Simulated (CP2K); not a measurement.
# C3H6O (SMILES C1COC1): PM6

Aim: the vertical ionisation energy of C3H6O at PM6, from 2 runs. 

The calculation is run with CP2K 2026.2.

2 further runs of the same task are left out: 1 that didn't finish, 1 set aside as unsound or not needed.

**Experimental background.**

NIST CCCBDB quotes, for the gas: dipole moment 1.94 D.

The results are compared with them further down.

## Step 1: The system as given

C3H6O has 10 atoms, charge 0, and is taken as a singlet. SMILES: `C1COC1`. The coordinates come from a PBE0-D4/def2-TZVP relaxation.

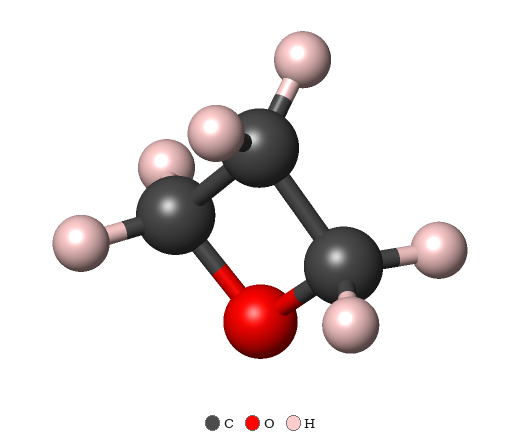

The structure, seen from a chosen angle (carbon dark grey, oxygen red, hydrogen pink).

## Step 2: A single-point energy at PM6

Input file run.inp:

```
&GLOBAL
    PROJECT_NAME run
    RUN_TYPE ENERGY
    PRINT_LEVEL MEDIUM
&END

&FORCE_EVAL
    METHOD QUICKSTEP
    &DFT
        &QS
            METHOD PM6
            EPS_DEFAULT 1.0E-10
            &SE
                &COULOMB
                    CUTOFF [angstrom] 50
                    RC_RANGE [angstrom] 0
                &END
                &EXCHANGE
                    CUTOFF [angstrom] 50
                    RC_RANGE [angstrom] 0
                &END
            &END
        &END
        &POISSON
            PERIODIC NONE
            POISSON_SOLVER ANALYTIC
        &END
        &SCF
            SCF_GUESS ATOMIC
            EPS_SCF 1.0E-06
            MAX_SCF 80
            ADDED_MOS 2
            &DIAGONALIZATION
                ALGORITHM STANDARD
            &END
            &MIXING
                METHOD DIRECT_P_MIXING
                ALPHA 0.4
            &END
        &END
        &PRINT
            &MOMENTS
                PERIODIC F
                REFERENCE COM
                MAX_MOMENT 1
            &END
            &MO ON
                ENERGIES T
                OCCUPATION_NUMBERS T
                NDIGITS 6
                &EACH
                    QS_SCF 0
                &END
                ADD_LAST NUMERIC
            &END
            &HIRSHFELD OFF
            &END
        &END
    &END
    &SUBSYS
        &CELL
            ABC 14.6 14.6 14
            PERIODIC NONE
        &END
        &COORD
            UNIT bohr
            C     -1.1321916     0.9784057    -0.1420885
            C     -0.7925133    -1.8842270     0.1157835
            O      1.9053731    -1.6477845     0.2075486
            C      1.7575020     1.0502531     0.0034393
            H     -1.9373283     1.6097254    -1.9277474
            H     -2.1200082     1.8963402     1.4124758
            H     -1.5479314    -2.7237190     1.8496639
            H     -1.4093199    -3.0152281    -1.5029748
            H      2.5477855     1.9895604     1.6692140
            H      2.7286511     1.7466739    -1.6853144
        &END
        &TOPOLOGY
            &CENTER_COORDINATES
            &END
        &END
    &END
&END
```

The run is started by

```console
$ OMP_NUM_THREADS=1 cp2k.psmp -i run.inp > run.out 2>&1
```

Standard output:

```text
CP2K| version string:                                       CP2K version 2026.2
[...]
 GLOBAL| Method name                                                        CP2K
[...]
 GLOBAL| Run type                                                         ENERGY
[...]
                             - Atoms:                                         10
[...]
                             - Spherical basis functions:                     22
[...]
 Number of electrons:                                                         24
[...]
     1 P_Mix/Diag. 0.40E+00    0.0     0.72745481       -20.5798786020 -2.06E+01
[...]
    17 DIIS/Diag.  0.29E-06    0.0     0.00000064       -27.1853304407 -1.06E-11
  *** SCF run converged in    17 steps ***
  Core-core repulsion energy [eV]:                           1683.75767140720882
  Core Hamiltonian energy [eV]:                             -1200.14108364156823
  Two-electron integral energy [eV]:                        -2446.73409930760772
  Electronic energy [eV]:                                   -2423.50813329537232
  Total energy [eV]:                                         -739.75046188816327
  Atomic reference energy [eV]:                               738.58404031921486
  Heat of formation [kcal/mol]:                               -26.89832251404313
[...]
 SE_DIPOLE| Moment [Debye]          1.71587866      -1.48422038       0.17916401
 SE_DIPOLE| Derivative [a.u.]       0.00000000       0.00000000       0.00000000
 ENERGY| Total FORCE_EVAL ( QS ) energy [hartree]            -27.185330440661446
[...]
```

Wall time 0.26 s (1 thread of Arm Neoverse V1, shared host).

## Step 3: The doublet cation at the same level

Input file run.inp:

```
&GLOBAL
  PROJECT run
  RUN_TYPE ENERGY
  PRINT_LEVEL MEDIUM
&END GLOBAL

&FORCE_EVAL
  METHOD QS
  &DFT
    CHARGE 1
    MULTIPLICITY 2
    LSD T
    &QS
      METHOD PM6
      EPS_DEFAULT 1.0E-10
      &SE
        &COULOMB
          CUTOFF [angstrom] 50
          RC_RANGE [angstrom] 0
        &END COULOMB
        &EXCHANGE
          CUTOFF [angstrom] 50
          RC_RANGE [angstrom] 0
        &END EXCHANGE
      &END SE
    &END QS
    &POISSON
      PERIODIC NONE
      POISSON_SOLVER ANALYTIC
    &END POISSON
    &SCF
      SCF_GUESS ATOMIC
      EPS_SCF 1.0E-06
      MAX_SCF 80
      ADDED_MOS 2
      &DIAGONALIZATION
        ALGORITHM STANDARD
      &END DIAGONALIZATION
      &MIXING
        METHOD DIRECT_P_MIXING
        ALPHA 0.4
      &END MIXING
    &END SCF
    &PRINT
      &MOMENTS
        PERIODIC F
        REFERENCE COM
        MAX_MOMENT 1
      &END MOMENTS
      &MO ON
        ENERGIES T
        OCCUPATION_NUMBERS T
        NDIGITS 6
        &EACH
          QS_SCF 0
        &END EACH
        ADD_LAST NUMERIC
      &END MO
      &HIRSHFELD OFF
      &END HIRSHFELD
    &END PRINT
  &END DFT
  &SUBSYS
    &CELL
      ABC 14.6 14.6 14
      PERIODIC NONE
    &END CELL
    &COORD
      UNIT bohr
      C     -1.1321916     0.9784057    -0.1420885
      C     -0.7925133    -1.8842270     0.1157835
      O      1.9053731    -1.6477845     0.2075486
      C      1.7575020     1.0502531     0.0034393
      H     -1.9373283     1.6097254    -1.9277474
      H     -2.1200082     1.8963402     1.4124758
      H     -1.5479314    -2.7237190     1.8496639
      H     -1.4093199    -3.0152281    -1.5029748
      H      2.5477855     1.9895604     1.6692140
      H      2.7286511     1.7466739    -1.6853144
    &END COORD
    &TOPOLOGY
      &CENTER_COORDINATES
      &END CENTER_COORDINATES
    &END TOPOLOGY
  &END SUBSYS
&END FORCE_EVAL
```

The run is started by

```console
$ OMP_NUM_THREADS=1 cp2k.psmp -i run.inp > run.out 2>&1
```

Standard output:

```text
CP2K| version string:                                       CP2K version 2026.2
[...]
 GLOBAL| Method name                                                        CP2K
[...]
 GLOBAL| Run type                                                         ENERGY
[...]
                             - Atoms:                                         10
[...]
                             - Spherical basis functions:                     22
[...]
 Number of electrons:                                                         12
[...]
     1 P_Mix/Diag. 0.40E+00    0.0     0.36656323       -20.1514171756 -2.02E+01
[...]
    24 DIIS/Diag.  0.12E-06    0.0     0.00000027       -26.8445414540 -2.08E-12
  *** SCF run converged in    24 steps ***
  Core-core repulsion energy [eV]:                           1683.75767140720882
  Core Hamiltonian energy [eV]:                             -1157.35524610096195
  Two-electron integral energy [eV]:                        -2513.75909453008308
  Electronic energy [eV]:                                   -2414.23479336600349
  Total energy [eV]:                                         -730.47712195879467
  Atomic reference energy [eV]:                               738.58404031921486
  Heat of formation [kcal/mol]:                               186.94999343178341
[...]
 SE_DIPOLE| Moment [Debye]         -0.07800196       0.06657120      -0.03336940
 SE_DIPOLE| Derivative [a.u.]       0.00000000       0.00000000       0.00000000
 ENERGY| Total FORCE_EVAL ( QS ) energy [hartree]            -26.844541454028032
[...]
```

Wall time 0.3 s (1 thread of Arm Neoverse V1, shared host).

## Step 4: Outcome

At PM6:

| quantity | value |
| --- | --- |
| singlet C3H6O: total energy | -27.18533 Eh |
| singlet C3H6O: dipole moment | 2.28 D |
| singlet C3H6O: HOMO energy | -9.74 eV |
| singlet C3H6O: LUMO energy | 2.15 eV |
| singlet C3H6O: HOMO–LUMO gap | 11.89 eV |
| singlet C3H6O: heat of formation | -26.9 kcal/mol |
| doublet cation: total energy | -26.84454 Eh |
| doublet cation: HOMO energy (highest over α and β) | -17.76 eV |
| doublet cation: LUMO energy (lowest over α and β) | -8.80 eV |
| doublet cation: heat of formation | 186.9 kcal/mol |
| vertical ionisation energy (to the doublet cation) | 9.273 eV |

In words: The vertical ionisation energy comes to 9.27 eV (895 kJ/mol). The measured dipole moment is 1.94 D (NIST CCCBDB); the computed value is 0.34 D (17 %) too high.
